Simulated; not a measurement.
# Rb2NaFeF6: orbital moments and g values

Aim: the g tensor that the resonance of Rb2NaFeF6 should show and the anisotropy of its spins, with the hyperfine coupling at the magnetic ion.

Program: an electronic-structure code. Level of theory: DFT, PBE+U, plane-wave PAW, PAW set soft_2, collinear spin, scalar-relativistic. Results are calculated unless marked as measured.

**1. The structure**

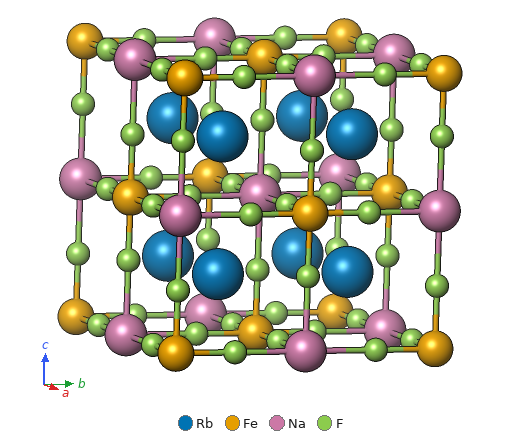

The starting structure, seen slightly off an axis (rubidium blue, iron orange, sodium pink, fluorine green). This picture shows the conventional cell, with its axes. Some periodic images of atoms are drawn too.

The structure is an entry of the Crystallography Open Database.

The primitive cell that is run holds one Fe ion, whose images are parallel to it.

**2. Ground state and spin-orbit pass**

One collinear run gives the spin density, also at the nuclei; a second pass then couples the two spin channels by spin-orbit coupling for several directions of the moment, which gives orbital moments and direction energies. U = 4 eV on Fe is meant to offset the tendency of semilocal functionals to spread the spin.

Input file input.yaml:

```yaml
crystal:
  lattice:
    - [0.0, 4.231, 4.231]
    - [4.231, 0.0, 4.231]
    - [4.231, 4.231, 0.0]
  atoms:
    - { symbol: Rb, position: [0.75, 0.75, 0.75] }
    - { symbol: Rb, position: [0.25, 0.25, 0.25] }
    - { symbol: Fe, position: [0.0, 0.0, 0.0], spin: 5.0 }
    - { symbol: Na, position: [0.5, 0.5, 0.5] }
    - { symbol: F, position: [0.7716, 0.7716, 0.2284] }
    - { symbol: F, position: [0.2284, 0.2284, 0.7716] }
    - { symbol: F, position: [0.7716, 0.2284, 0.7716] }
    - { symbol: F, position: [0.2284, 0.7716, 0.7716] }
    - { symbol: F, position: [0.2284, 0.7716, 0.2284] }
    - { symbol: F, position: [0.7716, 0.2284, 0.2284] }
magnetization:
  spin_polarized: true
kpoints:
  mp_grid: { grid: [4, 4, 4] }
scf:
  lower_state_search: "off"
  occupations: { method: fermi_dirac, width: 0.01 }
hamiltonian:
  xc: pbe
  hubbard: [{ species: Fe, l: d, u_eff: 4 }]
output:
  efg:
    contact_densities: true
    quadrupole_moments_barn: { Rb: 0.1335, Na: 0.104 }
  forces: true
  eigenstates:
    nscf_kmesh: { grid: [4, 4, 4] }
    top_band: c74
    magnetocrystalline_anisotropy:
      directions:
# [... lines on directions and stored grids left out ...]
```

Run with:

```sh
dft run input.yaml --threads 2 --pin off --max-ram 5120MiB --backend cpu --events-out ev --progress --plain --runs-dir out
```

Numbers of over 12 decimals in the logs are rounded to 6 here.

Output:

```text
[...]
Rb: output.efg is read without spin–orbit coupling, which moves field gradients at and beside such atoms by some per cent and up to a factor of two; PAW files take it under magnetization.noncollinear and magnetization.spin_orbit
Engine: dft, x86_64-unknown-linux-gnu
Pseudopotentials: kind: paw
Pseudopotential: Rb, paw, valence charge 9, recommended cutoff 420 eV (normal), Rb.paw
Pseudopotential: Fe, paw, valence charge 16, recommended cutoff 420 eV (normal), Fe.paw
Pseudopotential: Na, paw, valence charge 9, recommended cutoff 420 eV (normal), Na.paw
Pseudopotential: F, paw, valence charge 7, recommended cutoff 420 eV (normal), F.paw
Functional definition: PBE
  parameter kappa = 0.804
  parameter beta = 0.066725
  exchange = pbe_x(kappa = kappa, mu = beta*pi^2/3)
  correlation = pbe_c(beta = beta)
Crystal: 10 atoms, lattice volume = 151.481 Å³
Basis set: ecut = 420 eV, 2891 PW (Γ), exchange–correlation on 80×80×80 points (8 copies of the dense FFT grid, shifted against one another)
Bands: 55, of which v1, the nominal top of the filled ones, is band 43 counted from 1 (42 counted from 0)
Symmetry: 48 space group operations
Space group: Fm-3m (ITA 225), of the structure as read, at distance tolerance 5.3e-5 Å
Magnetic group: BNS 225.116 (UNI 1618), of the structure as read, at distance tolerance 5.3e-5 Å
k-points: 8 of 64
Non-local potential: Rb, projectors of the file, l = 0: 3, l = 1: 2, l = 2: 2
Non-local potential: Fe, projectors of the file, l = 0: 3, l = 1: 2, l = 2: 3, l = 3: 1
Non-local potential: Na, projectors of the file, l = 0: 3, l = 1: 2, l = 2: 1
Non-local potential: F, projectors of the file, l = 0: 2, l = 1: 2, l = 2: 1
PAW form: soft (Blöchl's): semilocal exchange-correlation on the pseudo side does not see the compensation charge
PAW one-centre angular grid: Rb, 110 points (default); XC on 64 Gauss nodes
PAW one-centre angular grid: Fe, 590 points (default); XC on 64 Gauss nodes
PAW one-centre angular grid: Na, 110 points (default); XC on 64 Gauss nodes
PAW one-centre angular grid: F, 110 points (default); XC on 64 Gauss nodes
Initial density: superposition of atomic densities (chi_scale 0.1, normalization cell, long waves kept (reshape's long-wave potential 0.01 eV rms))
Starting moments: Σ|m| = 5 μB on 1 of 10 sites
Initial wavefunctions: pseudopotential atomic-orbital guess
Functional: x = pbe(κ = 0.804, μ = 0.219515), c = pbe(β = 0.066725)
SCF iter   1: F=—  HF=-17371.382088 eV  |F-HF|=—  |Δ(HF+E_count)|=         —  Δρ=2.35e-1 (↑9.30e-2 ↓2.35e-1)  dr2=1.26e2  dr2_m=1.29e1  M=2.242 μB ∫|m|=2.255 μB  β_m=0.30  ethr=3.10e-3  ⟨swp⟩=7.6  Hψ=3668  notcnv=0  defer=2
preconditioner: auto → Kerker (q_TF=auto, 2.478 Å⁻¹)  [metal: Δε(μ)=0.018 eV  Ē_g=13.872 eV  σ=0.010 eV  W_gap=0.37  n_scr=50 (ndim 8)  ℏωp=24.3 eV  f_vac=0.000  D(μ)=14.06/eV (n_scr^D=168)]
spin=Collinear: Kerker preconditioning applied to the charge; magnetization (m = ρ↑ − ρ↓) channel mixes plain (no charge-response kernel on spin).
SCF iter   2: F=—  HF=-17362.576153 eV  |F-HF|=—  |Δ(HF+E_count)|=    8.81e0  Δρ=6.36e-2 (↑3.06e-2 ↓6.36e-2)  dr2=1.04e1  dr2_m=1.00e0  M=5.000 μB ∫|m|=5.001 μB  β_m=1.00  ethr=3.10e-3  ⟨swp⟩=3.8  Hψ=2287  notcnv=0  defer=74
preconditioner: auto → Resta (q_TF=auto, 2.478 Å⁻¹)  ε∞=3.6  [insulator: Δε(μ)=3.090 eV  Ē_g=15.185 eV  σ=0.010 eV  W_gap=1.00  n_scr=50 (ndim 8)  ℏωp=24.3 eV  f_vac=0.001  D(μ)=0.00/eV (n_scr^D=0)  ε∞_Penn≈3.6]
spin=Collinear: Resta preconditioning applied to the charge; magnetization (m = ρ↑ − ρ↓) channel mixes plain (no charge-response kernel on spin).
SCF iter   3: F=—  HF=-17360.552467 eV  |F-HF|=—  |Δ(HF+E_count)|=    2.02e0  Δρ=2.67e-2 (↑2.30e-2 ↓2.67e-2)  dr2=4.69e0  dr2_m=1.41e-2  M=5.000 μB ∫|m|=5.013 μB  β_m=1.00  ethr=3.10e-3  ⟨swp⟩=3.5  Hψ=1866  notcnv=0  defer=111
SCF iter   4: F=—  HF=-17360.017985 eV  |F-HF|=—  |Δ(HF+E_count)|=   5.34e-1  Δρ=2.16e-2 (↑1.45e-2 ↓2.16e-2)  dr2=1.13e0  dr2_m=7.63e-2  M=5.000 μB ∫|m|=5.012 μB  β_m=0.30  ethr=3.10e-3  ⟨swp⟩=3.8  Hψ=1854  notcnv=0  defer=113
Mixer restart at iter 4: flushing history
spin-set hold released at iteration 4 (site moments contracting): the magnetisation degrees of freedom join the quasi-Newton model from the next iteration; the mixer history was flushed
SCF iter   5: F=—  HF=-17359.819254 eV  |F-HF|=—  |Δ(HF+E_count)|=   1.99e-1  Δρ=6.33e-3 (↑6.33e-3 ↓4.88e-3)  dr2=1.77e-1  dr2_m=5.75e-3  M=5.000 μB ∫|m|=5.020 μB  β_m=0.35  ethr=1.33e-3  ⟨swp⟩=2.6  Hψ=1743  notcnv=0  defer=114
SCF iter   6: F=—  HF=-17359.902333 eV  |F-HF|=—  |Δ(HF+E_count)|=   8.31e-2  Δρ=3.95e-3 (↑3.95e-3 ↓3.60e-3)  dr2=9.66e-2  dr2_m=2.55e-3  M=5.000 μB ∫|m|=5.023 μB  β_m=0.68  ethr=2.08e-4  ⟨swp⟩=2.6  Hψ=1041  notcnv=0  defer=114
SCF iter   7: F=—  HF=-17359.965413 eV  |F-HF|=—  |Δ(HF+E_count)|=   6.31e-2  Δρ=1.83e-3 (↑1.83e-3 ↓1.40e-3)  dr2=9.34e-3  dr2_m=3.15e-4  M=5.000 μB ∫|m|=5.028 μB  β_m=0.66  ethr=1.14e-4  ⟨swp⟩=2.9  Hψ=1615  notcnv=0  defer=114
SCF iter   8: F=—  HF=-17359.965845 eV  |F-HF|=—  |Δ(HF+E_count)|=   4.32e-4  Δρ=7.54e-4 (↑3.80e-4 ↓7.54e-4)  dr2=1.40e-3  dr2_m=1.15e-4  M=5.000 μB ∫|m|=5.029 μB  β_m=0.83  ethr=1.10e-5  ⟨swp⟩=2.3  Hψ=1521  notcnv=0  defer=116
SCF iter   9: F=—  HF=-17359.966409 eV  |F-HF|=—  |Δ(HF+E_count)|=   5.64e-4  Δρ=1.86e-4 (↑9.31e-5 ↓1.86e-4)  dr2=8.38e-5  dr2_m=9.17e-6  M=5.000 μB ∫|m|=5.030 μB  β_m=0.78  ethr=1.65e-6  ⟨swp⟩=2.1  Hψ=1281  notcnv=0  defer=116
SCF iter  10: F=—  HF=-17359.966407 eV  |F-HF|=—  |Δ(HF+E_count)|=   1.75e-6  Δρ=3.64e-5 (↑3.26e-5 ↓3.64e-5)  dr2=2.49e-6  dr2_m=7.59e-7  M=5.000 μB ∫|m|=5.030 μB  β_m=0.86  ethr=9.86e-8  ⟨swp⟩=2.0  Hψ=1483  notcnv=0  defer=116
SCF iter  11: F=—  HF=-17359.966410 eV  |F-HF|=—  |Δ(HF+E_count)|=   2.97e-6  Δρ=1.48e-5 (↑1.05e-5 ↓1.48e-5)  dr2=4.99e-7  dr2_m=3.46e-8  M=5.000 μB ∫|m|=5.030 μB  β_m=0.92  ethr=2.93e-9  ⟨swp⟩=2.0  Hψ=1405  notcnv=0  defer=116
SCF iter  12: F=-17359.966410 eV  HF=-17359.966410 eV  |F-HF|=3.30e-8  |Δ(HF+E_count)|=   2.01e-7  Δρ=5.51e-6 (↑3.00e-6 ↓5.51e-6)  dr2=8.10e-8  dr2_m=4.08e-9  M=5.000 μB ∫|m|=5.030 μB  ethr=1.18e-10  ⟨swp⟩=16.9  Hψ=6870  notcnv=0
SCF 1 converged in 12 iterations: F = -17359.966410 eV  dr2 = 8.10e-8
  greatest PAW one-centre occupation: 1.002 electrons in one spin orbital (limit 2), on the Fe atom at site 2 (counted from 0), in its partial waves of l = 1
NSCF: frozen V_eff on 8 k-points
Magnetocrystalline anisotropy: 0 of 8 k-points coupled
Magnetocrystalline anisotropy: 8 of 8 k-points coupled
WARN: output.eigenstates.magnetocrystalline_anisotropy: its error can be most of it. The directions' energies differ by 2.16e-6 eV, and taking the induced magnetisation to first order in the spin–orbit coupling leaves an estimated error of 1.28e-6 eV. Compare self-consistent runs with magnetization.spin_orbit
SCF converged after 12 iterations
Magnetization: 5.0000 μB (45.0000 up, 40.0000 down)
Absolute magnetization: 5.0303 μB (∫|ρ↑−ρ↓|, with the PAW one-centre terms)
Spin contamination: 0.0026 ħ² per cell (⟨S²⟩ above its minimum at these occupations)
Per-site moments (μB) at R_I (Å): [(0.000528961, 1.236406), (0.000528961, 1.236406), (4.005001, 0.797247), (0.00450946, 0.948040), (0.093241, 0.797247), (0.093241, 0.797247), (0.093241, 0.797247), (0.093241, 0.797247), (0.093241, 0.797247), (0.093241, 0.797247)]
Free energy (F): -17359.966410 eV
Harris-Foulkes:  -17359.966410 eV  (|F-HF|=3.30e-8)
Internal energy: -17359.966410 eV  (E = F + TS)
E sigma→0 (E₀):  -17359.966410 eV
Fermi energy:    5.064350 eV
[...]
--- Forces (eV/Å), atoms counted from 1 ---
  atom   1  Rb    -0.00000000    -0.00000000    -0.00000000
  atom   2  Rb     0.00000000    -0.00000000     0.00000000
  atom   3  Fe    -0.00000000     0.00000000    -0.00000000
  atom   4  Na     0.00000000    -0.00000000    -0.00000000
  atom   5  F     -0.00000000     0.00000000    -0.55686250
  atom   6  F     -0.00000000     0.00000000     0.55686250
  atom   7  F     -0.00000000    -0.55686250     0.00000000
  atom   8  F     -0.55686250     0.00000000    -0.00000000
  atom   9  F      0.00000000     0.55686250     0.00000000
  atom  10  F      0.55686250    -0.00000000     0.00000000
  max |Σ_I F_I| component: 4.44e-16 eV/Å
--- PAW observables at the nuclei: V_zz in 10²¹ V/m², potentials from the cell's mean, atoms counted from 1 ---
[...]
atom   3  Fe V_zz =    +0.000000   η = 0.0000   by run symmetry: forbidden
            electrostatic potential = -3197.593288 V   contact ρ = 100569.524272 e/Å³   contact ρ_s (e/Å³): all electrons -4.635901, valence +6.091207
[...]
atom   6  F  V_zz =    +6.361228   η = 0.0000   by run symmetry: allowed
            electrostatic potential = -737.313412 V   contact ρ = 3127.036077 e/Å³   contact ρ_s (e/Å³): all electrons +0.507474, valence +0.694939
  atom   7  F  V_zz =    +6.361228   η = 0.0000   by run symmetry: allowed
            electrostatic potential = -737.313412 V   contact ρ = 3127.036077 e/Å³   contact ρ_s (e/Å³): all electrons +0.507474, valence +0.694939
  atom   8  F  V_zz =    +6.361228   η = 0.0000   by run symmetry: allowed
            electrostatic potential = -737.313412 V   contact ρ = 3127.036077 e/Å³   contact ρ_s (e/Å³): all electrons +0.507474, valence +0.694939
  atom   9  F  V_zz =    +6.361228   η = 0.0000   by run symmetry: allowed
            electrostatic potential = -737.313412 V   contact ρ = 3127.036077 e/Å³   contact ρ_s (e/Å³): all electrons +0.507474, valence +0.694939
  atom  10  F  V_zz =    +6.361228   η = 0.0000   by run symmetry: allowed
            electrostatic potential = -737.313412 V   contact ρ = 3127.036077 e/Å³   contact ρ_s (e/Å³): all electrons +0.507474, valence +0.694939
--- Band table (eV; the first three rows and the last of 16) ---
[...]
Occupation matrices written to <dir>
```

Wall time 79 s (2 threads of Intel Xeon Platinum 8259CL at 2.50GHz (Skylake/Cascade Lake), shared host); peak memory 0.7 GiB.

The cell carries 5.00 μB, S = 5/2 on each ion. Fe (atom 3) has 6 F at 1.93 Å round it and 4.01 μB in its sphere.

The spin-orbit pass, by direction of the magnetisation (its table summed over the atoms):

| direction | energy (meV) | orbital moment (μB) | on atom 3 (μB) |
| --- | --- | --- | --- |
| [1 0 0] | 0.0000 | 0.0158 | 0.0119 |
| [0 1 0] | 0.0000 | 0.0158 | 0.0119 |
| [0 0 1] | 0.0000 | 0.0158 | 0.0119 |
| [1 1 0] | -0.0016 | 0.0158 | 0.0119 |
| [1 0 1] | -0.0016 | 0.0158 | 0.0119 |
| [0 1 1] | -0.0016 | 0.0158 | 0.0119 |
| [1 1 1] | -0.0022 | 0.0158 | 0.0119 |

With g(n) = 2.0023 + L(n)/S, L and S summed over the cell's ions (S = 5/2), fitted to a symmetric tensor and averaged over the point group, the principal values are:

g = 2.0087, isotropic.

The direction energies per ion, fitted to a tensor and divided by S(S − 1/2), give D = 0.

Contact couplings, A_iso = (4μ₀/3h) μB g_N μN ρ_s(0)/2S, with the ion's S:

| atom | nucleus | atoms with this value | A_iso (MHz) |
| --- | --- | --- | --- |
| 5 | ¹⁹F | 6 | 63.2 |
| 3 | ⁵⁷Fe | 1 | -19.9 |
| 4 | ²³Na | 1 | 4.8 |
| 1 | ⁸⁷Rb | 2 | 0.6 |

The ion's own value rests on core polarisation and comes out too small in this program at this level.

**3. The ladder**

No level is known beforehand to be right for these quantities, so the functional, U, numerical settings, the datasets and the positions are varied. All functionals run on PAW datasets made for PBE.

Times are on 2 threads of Intel Xeon Platinum 8259CL at 2.50GHz (Skylake/Cascade Lake), shared host.

| run | mesh | time | moment (μB) | g₁ | g₂ | g₃ | D (MHz) | A_iso ⁵⁷Fe (MHz) | A_iso ¹⁹F (MHz) |
| --- | --- | --- | --- | --- | --- | --- | --- | --- | --- |
| PBE+U Fe 4 eV | 4×4×4 | 79 s | 5.00 | 2.0087 | 2.0087 | 2.0087 | 0 | -19.9 | 63.2 |
| PBE | 4×4×4 | 83 s | 5.00 | 2.0095 | 2.0095 | 2.0095 | 0 | -20.0 | 70.3 |
| LDA | 4×4×4 | 30 s | 5.00 | 2.0099 | 2.0099 | 2.0099 | 0 | -18.7 | 63.9 |
| PBE+U Fe 2 eV | 4×4×4 | 82 s | 5.00 | 2.0091 | 2.0091 | 2.0091 | 0 | -20.0 | 66.7 |
| PBE+U Fe 4 eV, relaxed positions | 4×4×4 | 78 s | 5.00 | 2.0091 | 2.0091 | 2.0091 | 0 | -19.8 | 57.6 |
| PBE+U Fe 4 eV, finer mesh | 5×5×5 | 83 s | 5.00 | 2.0087 | 2.0087 | 2.0087 | 0 | -19.9 | 63.2 |
| PBE+U Fe 4 eV, JTH datasets | 4×4×4 | 81 s | 5.00 | 2.0083 | 2.0083 | 2.0083 | 0 | -19.1 | 62.0 |

**4. A run with a fault**

One setting is now spoilt on purpose, to see whether the program objects and how far the results move.

input.yaml: that of step 2 with these lines changed.

```diff
@@ -25,3 +25,3 @@
   xc: pbe
-  hubbard: [{ species: Fe, l: d, u_eff: 4 }]
+  hubbard: [{ species: Fe, l: d, u_eff: 12 }]
 output:
```

Output:

```text
[...]
Crystal: 10 atoms, lattice volume = 151.481 Å³
Basis set: ecut = 420 eV, 2891 PW (Γ), exchange–correlation on 80×80×80 points (8 copies of the dense FFT grid, shifted against one another)
Bands: 55, of which v1, the nominal top of the filled ones, is band 43 counted from 1 (42 counted from 0)
Symmetry: 48 space group operations
[...]
k-points: 8 of 64
[...]
Starting moments: Σ|m| = 5 μB on 1 of 10 sites
[...]
SCF iter   1: F=—  HF=-17365.324342 eV  |F-HF|=—  |Δ(HF+E_count)|=         —  Δρ=8.13e-2 (↑6.62e-2 ↓8.13e-2)  dr2=2.67e1  dr2_m=1.46e-1  M=5.000 μB ∫|m|=5.000 μB  β_m=0.30  ethr=3.10e-3  ⟨swp⟩=7.5  Hψ=3716  notcnv=0  defer=2
[...]
atom   1  Rb    -0.00000000    -0.00000000    -0.00000000
  atom   2  Rb     0.00000000    -0.00000000    -0.00000000
  atom   3  Fe    -0.00000000     0.00000000    -0.00000000
  atom   4  Na     0.00000000    -0.00000000    -0.00000000
  atom   5  F      0.00000000     0.00000000    -0.73769130
  atom   6  F      0.00000000     0.00000000     0.73769130
  atom   7  F     -0.00000000    -0.73769130     0.00000000
  atom   8  F     -0.73769130     0.00000000     0.00000000
  atom   9  F     -0.00000000     0.73769130    -0.00000000
  atom  10  F      0.73769130    -0.00000000     0.00000000
  max |Σ_I F_I| component: 5.55e-16 eV/Å
[...]
atom   3  Fe V_zz =    -0.000000   η = 0.0000   by run symmetry: forbidden
[...]
atom   9  F  V_zz =    +6.476705   η = 0.0000   by run symmetry: allowed
[...]
atom  10  F  V_zz =    +6.476705   η = 0.0000   by run symmetry: allowed
[...]
--- Band table (eV; the first three rows and the last of 16) ---
[...]
Occupation matrices written to <dir>
[key lines of the parts left out:]
SCF converged after 13 iterations
Magnetization: 5.0000 μB (45.0000 up, 40.0000 down)
Free energy (F): -17357.912859 eV
Fermi energy:    5.594123 eV
```

Run time: 86 s. Hardware: 2 threads; peak memory 0.66 GiB; 2.7 min of CPU time.

The run ends with a warning (anisotropy in doubt, gradients without spin orbit), and it is unsound (U far beyond the range for this shell): g averages 2.0054 against 2.0087 and A_iso on Fe (atom 3) is -19.0 MHz against -19.9. The fix: keep U in the range that such shells show, a few eV.

**5. Summary of results**

* spin: S = 5/2 on Fe (as for Fe³⁺ high-spin d⁵), 6 F at 1.93 Å
* g: 2.0087 (isotropic)
* D: 0
* A_iso on F, atom 5: 63.2 MHz (¹⁹F)
* A_iso on Fe, atom 3: -19.9 MHz (⁵⁷Fe)
* A_iso on Na, atom 4: 4.8 MHz (²³Na)
* A_iso on Rb, atom 1: 0.6 MHz (⁸⁷Rb), unsettled: 0.2 to 0.7 over the runs

As a paramagnet of local spins, Rb2NaFeF6 has S = 5/2 on each ion and g = 2.0087 (isotropic), with D = 0 by symmetry (PBE+U Fe 4 eV); the run puts the contact coupling on Fe at -20 MHz. The shift from the free-electron value is small, as for a half-filled shell without orbital momentum. The mean g shift is +0.007 at U = 0 eV, +0.007 at U = 2 eV and +0.006 at U = 4 eV. The run with finer mesh moves g by less than 0.0001. Over the levels the principal g values move by up to 0.0012. Other datasets (JTH, at their own cutoff of 1500 eV) move it by 0.0003. Relaxing the positions moves the mean g by +0.0004. Orbital moments are counted in the atomic spheres alone. The contact coupling of a d ion comes from core polarisation, which the runs underestimate, at times by more than half, by the functional and perhaps by the program's treatment of the core; the orbital part of the hyperfine coupling isn't included. The parallel pattern is a device, not a claim about the crystal's order. In it the couplings also hold the fields sent by neighbouring ions, which cancel in part in other patterns, so they aren't those of a dilute ion.

[Logs are printed without paths, hosts, clocks, repeated set-up lines and the standing remarks that a program may print on its own settings, such as how far it seeks lower states.]

[Hosts, paths, dates, database ids (printed as entryN), source tags and the programs' standing remarks are cut or masked in the printed files.]

[A later check with an all-electron program, on Mn²⁺ in one crystal, gave about the same coupling, so for Mn the shortfall against experiment is probably not the program's treatment of the core; other ions were not checked so.]
